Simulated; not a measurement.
# Where the muon stops in NaF

Aim: the sites at which an implanted muon comes to rest in NaF, and what a muon-spin experiment would see there. The muon is a hydrogen atom in the runs.

Main program and level: unnamed code; DFT, PBE, plane-wave PAW, PAW set soft_2, spin-polarised where the cell is neutral, scalar-relativistic.

**1. Starting point**

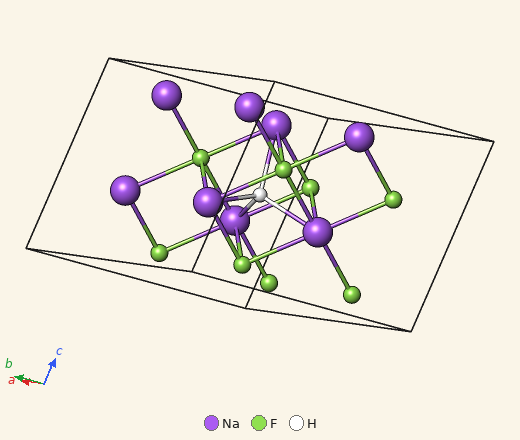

The cell as given, from a free direction (sodium purple, fluorine green, hydrogen white).

The cell holds 17 atoms: 8 Na, 8 F and 1 H. Cell: a = 6.562 Å, b = 6.562 Å, c = 6.562 Å, α = 90.0°, β = 120.0°, γ = 60.0°. It derives from NaF (Villiaumite). Nearest the centre at fractional (0.259, 0.116, 0.627): H17 at 0.00 Å, F14 at 1.96 Å, Na7 at 1.97 Å, Na3 at 2.00 Å, Na5 at 2.01 Å, F13 at 2.01 Å, F11 at 2.02 Å, F15 at 2.04 Å. The cell carries charge +1.

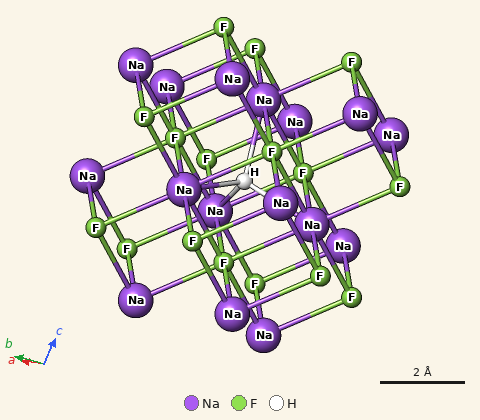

The atoms within 5 Å of the centre.

**2. Start at (0.259, 0.116, 0.627), cell charge +1**

The muon is put into a void, 1.96 Å from the nearest atom. The cell has one electron fewer, as for a bare positive muon.

File input.yaml:

```yaml
crystal:
  lattice:
    - [4.64, 0.0, 4.64]
    - [4.64, 4.64, 0.0]
    - [-4.64, 4.64, 0.0]
  atoms:
    - { symbol: Na, position: [0.0, 0.0, 0.0] }
    - { symbol: Na, position: [0.0, 0.5, 0.0] }
    - { symbol: Na, position: [0.5, 0.0, 0.0] }
    - { symbol: Na, position: [0.5, 0.5, 0.0] }
    - { symbol: Na, position: [0.0, 0.0, 0.5] }
    - { symbol: Na, position: [0.0, 0.5, 0.5] }
    - { symbol: Na, position: [0.5, 0.0, 0.5] }
    - { symbol: Na, position: [0.5, 0.5, 0.5] }
    - { symbol: F, position: [0.5, 0.25, 0.25] }
    - { symbol: F, position: [0.5, 0.75, 0.25] }
    - { symbol: F, position: [0.0, 0.25, 0.25] }
    - { symbol: F, position: [0.0, 0.75, 0.25] }
    - { symbol: F, position: [0.5, 0.25, 0.75] }
    - { symbol: F, position: [0.5, 0.75, 0.75] }
    - { symbol: F, position: [0.0, 0.25, 0.75] }
    - { symbol: F, position: [0.0, 0.75, 0.75] }
    - { symbol: H, position: [0.25885, 0.11604, 0.62727] }
total_charge: 1
kpoints:
  mp_grid: { grid: [2, 2, 2] }
scf:
  lower_state_search: "off"
  occupations: { method: fermi_dirac, width: 0.02 }
hamiltonian:
  xc: pbe
output:
  efg: { contact_densities: true, quadrupole_moments_barn: { Na: 0.104 } }
  forces: true
# [... lines on directions and stored grids left out ...]
relax:
  f_tol: 0.03
  max_steps: 35
```

Command:

```bash
$ dft run input.yaml --threads 4 --pin off --max-ram 8192MiB --backend cpu --events-out ev --progress --plain --runs-dir out
```

Numbers of over 12 decimals in the logs are rounded to 6 here.

The program printed:

```text
Engine: dft, aarch64-unknown-linux-gnu
Pseudopotentials: kind: paw
Pseudopotential: Na, paw, valence charge 9, recommended cutoff 420 eV (normal), Na.paw
Pseudopotential: F, paw, valence charge 7, recommended cutoff 420 eV (normal), F.paw
Pseudopotential: H, paw, valence charge 1, recommended cutoff 420 eV (normal), H.paw
Functional definition: PBE
  parameter kappa = 0.804
  parameter beta = 0.066725
  exchange = pbe_x(kappa = kappa, mu = beta*pi^2/3)
  correlation = pbe_c(beta = beta)
Crystal: 17 atoms, lattice volume = 199.795 Å³
Basis set: ecut = 420 eV, 3839 PW (Γ), exchange–correlation on 90×90×90 points (8 copies of the dense FFT grid, shifted against one another)
Bands: 81, of which v1, the nominal top of the filled ones, is band 64 counted from 1 (63 counted from 0)
Symmetry: 1 space group operations
Space group: P1 (ITA 1), of the structure as read, at distance tolerance 5.8e-5 Å
k-points: 8
Non-local potential: Na, projectors of the file, l = 0: 3, l = 1: 2, l = 2: 1
Non-local potential: F, projectors of the file, l = 0: 2, l = 1: 2, l = 2: 1
Non-local potential: H, projectors of the file, l = 0: 2, l = 1: 1
PAW form: soft (Blöchl's): semilocal exchange-correlation on the pseudo side does not see the compensation charge
PAW one-centre angular grid: Na, 110 points (default); XC on 64 Gauss nodes
PAW one-centre angular grid: F, 110 points (default); XC on 64 Gauss nodes
PAW one-centre angular grid: H, 110 points (default); XC on 64 Gauss nodes
Initial density: superposition of atomic densities (neutral atoms scaled as one to the charged cell's electrons: chi_scale 0, normalization atom), corrected by the library's trained network
Initial wavefunctions: pseudopotential atomic-orbital guess
Functional: x = pbe(κ = 0.804, μ = 0.219515), c = pbe(β = 0.066725)
SCF iter   1: F=—  HF=-18396.612558 eV  |F-HF|=—  |Δ(HF+E_count)|=         —  Δρ=3.85e-2  dr2=3.49e0  ethr=1.77e-3  ⟨swp⟩=6.0  Hψ=2213  notcnv=0  defer=6
preconditioner: auto → Resta (q_TF=auto, 2.533 Å⁻¹)  ε∞=2.4  [insulator: Δε(μ)=3.740 eV  Ē_g=23.516 eV  σ=0.020 eV  W_gap=1.00  n_scr=58 (ndim 8)  ℏωp=27.8 eV  f_vac=0.110  D(μ)=0.00/eV (n_scr^D=0)  ε∞_Penn≈2.4]
SCF iter   2: F=—  HF=-18395.479538 eV  |F-HF|=—  |Δ(HF+E_count)|=    1.13e0  Δρ=1.55e-2  dr2=5.10e-1  ethr=1.77e-3  ⟨swp⟩=2.9  Hψ=1013  notcnv=0  defer=77
SCF iter   3: F=—  HF=-18395.281744 eV  |F-HF|=—  |Δ(HF+E_count)|=   1.98e-1  Δρ=8.12e-3  dr2=1.20e-1  ethr=3.98e-4  ⟨swp⟩=2.9  Hψ=1023  notcnv=0  defer=77
SCF iter   4: F=—  HF=-18395.238003 eV  |F-HF|=—  |Δ(HF+E_count)|=   4.37e-2  Δρ=2.41e-3  dr2=1.73e-2  ethr=9.38e-5  ⟨swp⟩=3.0  Hψ=839  notcnv=0  defer=77
[...]
NSCF: frozen V_eff on 8 k-points
[...]
SCF converged after 4 iterations
Free energy (F): -18398.689416 eV
Harris-Foulkes:  -18398.689416 eV  (|F-HF|=1.14e-8)
Internal energy: -18398.689416 eV  (E = F + TS)
E sigma→0 (E₀):  -18398.689416 eV
Fermi energy:    4.292964 eV
[...]
--- Forces (eV/Å), atoms counted from 1 ---
  atom   1  Na    -0.00002369    -0.00229813     0.00271241
  atom   2  Na     0.00250197    -0.00012624    -0.00139639
  atom   3  Na     0.02186492    -0.02634263    -0.00570971
  atom   4  Na     0.00030999     0.00471034    -0.00293621
  atom   5  Na     0.00122764     0.00129380     0.00354169
  atom   6  Na     0.00004022     0.00080943    -0.00305702
  atom   7  Na    -0.02822982     0.02284493    -0.01318634
  atom   8  Na     0.00473382     0.00032931    -0.00127271
[...]
atom  14  F     -0.01819528    -0.01736994     0.01075795
  atom  15  F      0.00055894    -0.00049756    -0.00280274
  atom  16  F      0.00270565    -0.00243962    -0.00036711
  atom  17  H      0.00434261     0.00682521     0.01432125
  max |Σ_I F_I| component: 9.17e-5 eV/Å
--- PAW observables at the nuclei: V_zz in 10²¹ V/m², potentials from the cell's mean, atoms counted from 1 ---
[...]
atom  16  F  V_zz =    +0.670716   η = 0.0773   by run symmetry: allowed
            electrostatic potential = -735.803713 V   contact ρ = 3126.290957 e/Å³
  atom  17  H  V_zz =    -0.560154   η = 0.8118   by run symmetry: allowed
            electrostatic potential = -33.216292 V   contact ρ = 2.172685 e/Å³
--- Band table (eV; the first three rows and the last of 8) ---
  k-point 0: bands = [... 60 lower, 1.2810, 1.2878, 1.3507, 1.3732, 7.1986, 11.0050, 11.6831, 12.1204, ... 13 higher]
  k-point 1: bands = [... 60 lower, 1.1124, 1.2032, 1.2986, 1.3170, 8.5887, 9.4151, 11.7166, 12.2536, ... 13 higher]
  k-point 2: bands = [... 60 lower, 1.0939, 1.1137, 1.3184, 1.3277, 8.8931, 9.2111, 11.8288, 12.0956, ... 13 higher]
  k-point 7: bands = [... 60 lower, 1.0920, 1.0949, 1.1526, 1.1615, 9.2991, 9.7662, 11.0374, 11.2484, ... 13 higher]
--- Relaxed structure (10 steps of the walk, 10 accepted, 0 SCFs on fresh bases) ---
  F+E_penalty+E_count = -18398.68941617 eV   max|allowed force component| = 2.824e-2 eV/Å
  atoms:
    - { symbol: Na, position: [-0.00785206, -0.00717143, -0.00381631] }
    - { symbol: Na, position: [-0.00781897, 0.514456, -0.00379251] }
    - { symbol: Na, position: [0.486450, 0.00662039, 0.045978] }
    - { symbol: Na, position: [0.486346, 0.506406, -0.00180912] }
    - { symbol: Na, position: [-0.020457, 0.020970, 0.489634] }
    - { symbol: Na, position: [-0.019999, 0.498575, 0.489843] }
    - { symbol: Na, position: [0.488735, 0.00549894, 0.441116] }
    - { symbol: Na, position: [0.485629, 0.506776, 0.487473] }
    - { symbol: F, position: [0.486108, 0.271627, 0.242836] }
    - { symbol: F, position: [0.486302, 0.741718, 0.242939] }
    - { symbol: F, position: [-0.019848, 0.259627, 0.226993] }
    - { symbol: F, position: [-0.00787137, 0.753637, 0.258875] }
    - { symbol: F, position: [0.484429, 0.183917, 0.741980] }
    - { symbol: F, position: [0.483921, 0.831766, 0.741714] }
    - { symbol: F, position: [-0.020901, 0.260177, 0.752677] }
    - { symbol: F, position: [-0.00702425, 0.753213, 0.733572] }
    - { symbol: H, position: [0.482701, 0.00822832, 0.741058] }
```

It took 22 s on 4 threads of Arm Neoverse V1, shared host; peak memory 0.68 GiB; 83 s of CPU time.

Relaxation path:

| step | energy less that of the first step (eV) | largest force component (eV/Å) |
| --- | --- | --- |
| 1 | 0.0000 | 0.9377 |
| 2 | -1.2369 | 0.7213 |
| 3 | -1.7591 | 0.5188 |
| 4 | -2.2111 | 1.1410 |
| 5 | -2.7913 | 0.9060 |
| 6 | -3.0280 | 0.4392 |
| 7 | -3.2132 | 0.4237 |
| 8 | -3.3780 | 0.2911 |
| 9 | -3.4564 | 0.0287 |
| 10 | -3.4564 | 0.0282 |

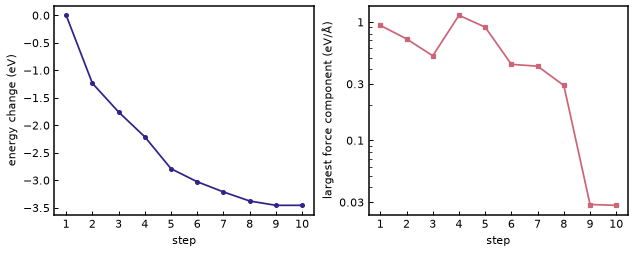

Energy and largest force along the relaxation.

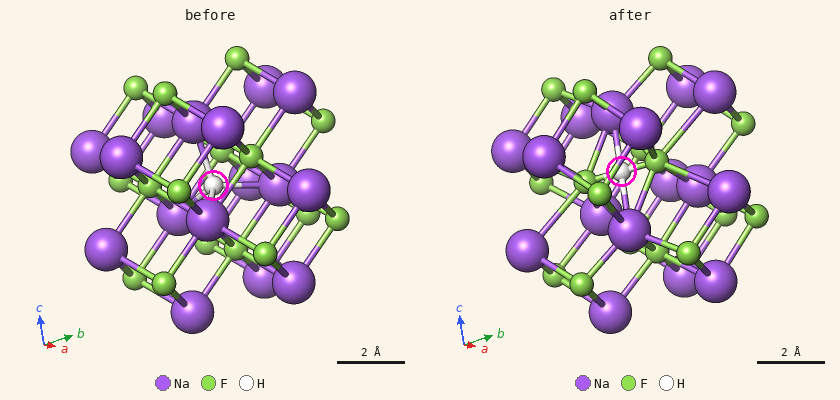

Before and after: the atoms that start within 5 Å of the centre. H17, which moves most, is ringed if it is among them.

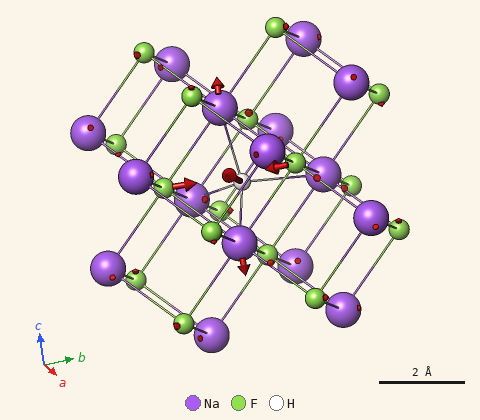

Displacements in the relaxation near the centre, exaggerated; the longest in the cell stands for 1.04 Å.

The atoms that moved most (Å):

| atom | dx | dy | dz | length |
| --- | --- | --- | --- | --- |
| H17 | 0.010 | 0.028 | 1.039 | 1.039 |
| F13 | -0.342 | -0.344 | -0.072 | 0.490 |
| F14 | 0.343 | 0.341 | -0.075 | 0.490 |
| Na7 | 0.246 | -0.248 | -0.052 | 0.353 |
| Na3 | -0.245 | 0.244 | -0.063 | 0.352 |
| F15 | -0.062 | 0.060 | -0.097 | 0.130 |
| F11 | 0.059 | -0.062 | -0.092 | 0.126 |
| Na6 | -0.052 | -0.054 | -0.093 | 0.119 |

Final coordinates:

```xyz
17
Lattice="4.6400 0.0000 4.6400 4.6400 4.6400 0.0000 -4.6400 4.6400 0.0000" Properties=species:S:1:pos:R:3 pbc="T T T"
Na   -0.0520   -0.0510   -0.0364
Na    2.3684    2.3695   -0.0363
Na    2.0745    0.2441    2.2571
Na    4.6148    2.3413    2.2566
Na   -2.2695    2.3692   -0.0949
Na   -0.0523    4.5863   -0.0928
Na    0.2465    2.0723    2.2677
Na    2.3429    4.6133    2.2533
F     2.3891    2.3871    2.2555
F     4.5708    4.5688    2.2564
F     0.0593    2.2579   -0.0921
F     2.2592    4.6981   -0.0365
F    -0.3417    4.2962    2.2478
F     2.6632    7.3009    2.2454
F    -2.3822    4.6996   -0.0970
F     0.0585    6.8987   -0.0326
H    -1.1606    3.4767    2.2397
```

Nearest to the muon at the end: F 1.15 Å, F 1.16 Å, Na 1.99 Å, Na 1.99 Å, Na 2.81 Å, Na 2.81 Å. The second moment of the nuclear dipoles gives a zero-field width Δ of 1.488 μs⁻¹; so close to fluorine the signal oscillates rather than decays.

With ¹⁹F at 1.15 Å and ¹⁹F at 1.16 Å as the nearest spin-1/2 nuclei, the zero-field signal is simulated from their dipoles alone.

Zero field, powder, muon with the nuclei of the cluster table alone, static positions. The muon polarisation, P(t) by time:

| time (μs) | muon polarisation, P(t) |
| --- | --- |
| 0 | 1.000 |
| 1 | 0.152 |
| 2 | 0.712 |
| 3 | 0.349 |
| 4 | 0.350 |
| 5 | 0.713 |
| 6 | 0.326 |
| 7 | 0.761 |
| 8 | 0.339 |
| 9 | 0.528 |
| 10 | 0.343 |
| 11 | 0.598 |
| 12 | 0.395 |
| 13 | 0.750 |
| 14 | 0.350 |
| 15 | 0.516 |

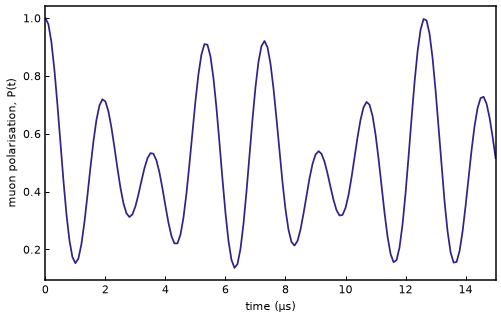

Muon polarisation, P(t), plotted against time.

The relaxation ends 203 meV an atom lower, with a largest force component of 0.028 eV/Å.

**3. Start at (0.259, 0.116, 0.627), neutral cell**

The muon is put into a void, 1.96 Å from the nearest atom. The cell keeps the electron, as for muonium.

Changes to input.yaml since step 2:

```diff
@@ -22,4 +22,5 @@
     - { symbol: F, position: [0.0, 0.75, 0.75] }
-    - { symbol: H, position: [0.25885, 0.11604, 0.62727] }
-total_charge: 1
+    - { symbol: H, position: [0.25885, 0.11604, 0.62727], spin: 0.8 }
+magnetization:
+  spin_polarized: true
 kpoints:
```

The program printed:

```text
[...]
Crystal: 17 atoms, lattice volume = 199.795 Å³
Basis set: ecut = 420 eV, 3839 PW (Γ), exchange–correlation on 90×90×90 points (8 copies of the dense FFT grid, shifted against one another)
Bands: 82, of which v1, the nominal top of the filled ones, is band 65 counted from 1 (64 counted from 0)
Symmetry: 1 space group operations
[...]
k-points: 8
[...]
Starting moments: Σ|m| = 0.8 μB on 1 of 17 sites
[...]
SCF iter   1: F=—  HF=-18413.022974 eV  |F-HF|=—  |Δ(HF+E_count)|=         —  Δρ=1.05e-1 (↑9.79e-2 ↓1.05e-1)  dr2=6.09e1  dr2_m=1.15e-1  M=0.961 μB ∫|m|=0.973 μB  β_m=0.30  ethr=3.10e-3  ⟨swp⟩=6.0  Hψ=4723  notcnv=0  defer=11
[...]
spin=Collinear: Resta preconditioning applied to the charge; magnetization (m = ρ↑ − ρ↓) channel mixes plain (no charge-response kernel on spin).
[...]
atoms:
    - { symbol: Na, position: [0.00161043, -0.00228578, 0.000734651] }
    - { symbol: Na, position: [0.00121973, 0.500292, 0.000535928] }
    - { symbol: Na, position: [0.507438, -0.00383231, 0.010813] }
    - { symbol: Na, position: [0.499395, 0.500207, 0.000462903] }
    - { symbol: Na, position: [-0.00677523, -0.00376714, 0.496534] }
    - { symbol: Na, position: [-0.00602517, 0.509192, 0.496908] }
    - { symbol: Na, position: [0.507663, -0.00394425, 0.496354] }
    - { symbol: Na, position: [0.499301, 0.500257, 0.498647] }
    - { symbol: F, position: [0.499667, 0.250762, 0.249707] }
    - { symbol: F, position: [0.500044, 0.749122, 0.249896] }
    - { symbol: F, position: [-0.0089, 0.254139, 0.235941] }
    - { symbol: F, position: [0.000967907, 0.749198, 0.249970] }
    - { symbol: F, position: [0.510027, 0.254127, 0.754884] }
    - { symbol: F, position: [0.509770, 0.735610, 0.754757] }
    - { symbol: F, position: [-0.0089172, 0.254146, 0.754910] }
    - { symbol: F, position: [0.00105783, 0.749152, 0.750880] }
    - { symbol: H, position: [0.251305, 0.123666, 0.625337] }
[key lines of the parts left out:]
SCF converged after 4 iterations
Magnetization: 1.0000 μB (65.0000 up, 64.0000 down)
Free energy (F): -18392.101006 eV
Fermi energy:    4.800991 eV
```

Elapsed: 17 s, on 4 threads; peak memory 0.73 GiB.

The steps of the relaxation:

| step | energy less that of the first step (eV) | largest force component (eV/Å) |
| --- | --- | --- |
| 1 | 0.0000 | 0.3785 |
| 2 | -0.1074 | 0.1775 |
| 3 | -0.1480 | 0.0286 |
| 4 | -0.1480 | 0.0287 |

The atoms that moved most (Å):

| atom | dx | dy | dz | length |
| --- | --- | --- | --- | --- |
| F14 | -0.044 | -0.045 | 0.045 | 0.077 |
| F13 | 0.043 | 0.042 | 0.047 | 0.076 |
| F11 | 0.043 | -0.046 | -0.041 | 0.075 |
| F15 | -0.045 | 0.042 | -0.041 | 0.074 |
| Na7 | 0.034 | -0.035 | 0.036 | 0.061 |
| Na3 | -0.033 | 0.032 | 0.035 | 0.058 |
| Na5 | -0.033 | -0.034 | -0.031 | 0.057 |
| Na6 | 0.029 | 0.028 | -0.028 | 0.049 |

The relaxed structure:

```cif
data_structure
_symmetry_space_group_name_H-M 'P 1'
_symmetry_Int_Tables_number 1
_cell_length_a 6.5620
_cell_length_b 6.5620
_cell_length_c 6.5620
_cell_angle_alpha 90.000
_cell_angle_beta 120.000
_cell_angle_gamma 60.000
_cell_volume 199.79
loop_
_atom_site_label
_atom_site_type_symbol
_atom_site_fract_x
_atom_site_fract_y
_atom_site_fract_z
_atom_site_occupancy
Na1 Na 0.00161 0.99771 0.00073 1
Na2 Na 0.00122 0.50029 0.00054 1
Na3 Na 0.50744 0.99617 0.01081 1
Na4 Na 0.49940 0.50021 0.00046 1
Na5 Na 0.99322 0.99623 0.49653 1
Na6 Na 0.99397 0.50919 0.49691 1
Na7 Na 0.50766 0.99606 0.49635 1
Na8 Na 0.49930 0.50026 0.49865 1
F9 F 0.49967 0.25076 0.24971 1
F10 F 0.50004 0.74912 0.24990 1
F11 F 0.99110 0.25414 0.23594 1
F12 F 0.00097 0.74920 0.24997 1
F13 F 0.51003 0.25413 0.75488 1
F14 F 0.50977 0.73561 0.75476 1
F15 F 0.99108 0.25415 0.75491 1
F16 F 0.00106 0.74915 0.75088 1
H17 H 0.25131 0.12367 0.62534 1
```

Nearest to the muon at the end: Na 2.06 Å, Na 2.07 Å, Na 2.07 Å, Na 2.07 Å, F 2.08 Å, F 2.09 Å. The cell keeps 1.00 μB; muon coupling A_iso 4436 MHz.

**4. Start at (0.512, 0.088, 0.256), cell charge +1**

The muon is put 1.02 Å from its nearest atom, a rough guess at a bonding site. The cell has one electron fewer, as for a bare positive muon.

Changes to input.yaml since step 3:

```diff
@@ -22,5 +22,4 @@
     - { symbol: F, position: [0.0, 0.75, 0.75] }
-    - { symbol: H, position: [0.25885, 0.11604, 0.62727], spin: 0.8 }
-magnetization:
-  spin_polarized: true
+    - { symbol: H, position: [0.51185, 0.08829, 0.25593] }
+total_charge: 1
 kpoints:
@@ -35,3 +34,2 @@
   forces: true
-# [... lines on directions and stored grids left out ...]
 relax:
```

The program printed:

```text
Warning: the atoms were moved onto the symmetric positions of the space group found under crystal.symmetry.tolerance 1.0e-5 (fractional; no operation is sought that the atoms, as they stand in a round, miss by more than twice it, and no atom is moved by as much as it), and the run uses the moved positions. Before a round's move an operation carried an atom to 6.18e-5 Å from where it should land, the largest such dist [...]
[...]
Crystal: 17 atoms, lattice volume = 199.795 Å³
Basis set: ecut = 420 eV, 3839 PW (Γ), exchange–correlation on 90×90×90 points (8 copies of the dense FFT grid, shifted against one another)
Bands: 81, of which v1, the nominal top of the filled ones, is band 64 counted from 1 (63 counted from 0)
Symmetry: 2 space group operations
[...]
k-points: 6 of 8
[...]
F+E_penalty+E_count = -18398.68987511 eV   max|allowed force component| = 5.854e-3 eV/Å
  atoms:
    - { symbol: Na, position: [-0.00542129, 0.018922, -0.00271065] }
    - { symbol: Na, position: [-0.00573574, 0.497555, -0.00286787] }
    - { symbol: Na, position: [0.500726, 0.00487355, -0.051843] }
    - { symbol: Na, position: [0.500696, 0.504743, -0.00519137] }
    - { symbol: Na, position: [0.00713684, -0.00887057, 0.503568] }
    - { symbol: Na, position: [0.0068209, 0.512793, 0.503410] }
    - { symbol: Na, position: [0.500726, 0.00487355, 0.552569] }
    - { symbol: Na, position: [0.500696, 0.504743, 0.505887] }
    - { symbol: F, position: [0.500689, 0.182419, 0.250344] }
    - { symbol: F, position: [0.500681, 0.829739, 0.250341] }
    - { symbol: F, position: [-0.00601336, 0.258487, 0.259773] }
    - { symbol: F, position: [0.00740469, 0.751778, 0.240916] }
    - { symbol: F, position: [0.500699, 0.269297, 0.750349] }
    - { symbol: F, position: [0.500694, 0.740410, 0.750347] }
    - { symbol: F, position: [-0.00601336, 0.258487, 0.734213] }
    - { symbol: F, position: [0.00740469, 0.751778, 0.766488] }
    - { symbol: H, position: [0.500659, 0.00626362, 0.250329] }
[key lines of the parts left out:]
SCF converged after 7 iterations
Free energy (F): -18398.689875 eV
Fermi energy:    4.292323 eV
```

Elapsed: 13 s, on 4 threads; peak memory 0.64 GiB.

The steps of the relaxation:

| step | energy less that of the first step (eV) | largest force component (eV/Å) |
| --- | --- | --- |
| 1 | 0.0000 | 2.4440 |
| 2 | -1.0210 | 0.9242 |
| 3 | -1.3996 | 0.9744 |
| 4 | -1.6247 | 0.5648 |
| 5 | -1.6122 | 1.7623 |
| 6 | -1.7391 | 0.3468 |
| 7 | -1.7723 | 0.0933 |
| 8 | -1.7755 | 0.0059 |

Relaxation step 5 was tried and not accepted.

The run keeps the 2 symmetry operations that it works with, so distortions that break them were not tested.

The atoms that moved most (Å):

| atom | dx | dy | dz | length |
| --- | --- | --- | --- | --- |
| H17 | -0.407 | -0.407 | -0.052 | 0.577 |
| F10 | 0.372 | 0.372 | 0.003 | 0.525 |
| F9 | -0.312 | -0.312 | 0.003 | 0.441 |
| Na7 | -0.218 | 0.267 | 0.003 | 0.344 |
| Na3 | 0.267 | -0.218 | 0.003 | 0.344 |
| F13 | 0.091 | 0.091 | 0.003 | 0.129 |
| Na6 | 0.075 | 0.075 | 0.032 | 0.111 |
| Na1 | 0.075 | 0.075 | -0.025 | 0.109 |

Nearest to the muon at the end: F 1.16 Å, F 1.16 Å, Na 1.98 Å, Na 1.98 Å, Na 2.82 Å, Na 2.82 Å. The second moment of the nuclear dipoles gives a zero-field width Δ of 1.484 μs⁻¹; so close to fluorine the signal oscillates rather than decays.

(Part 1 of 2 ends here.)

[Logs are printed without paths, hosts, clocks, repeated set-up lines and the standing remarks that a program may print on its own settings, such as how far it seeks lower states.]

[Hosts, paths, dates, database ids (printed as entryN), source tags and the programs' standing remarks are cut or masked in the printed files.]
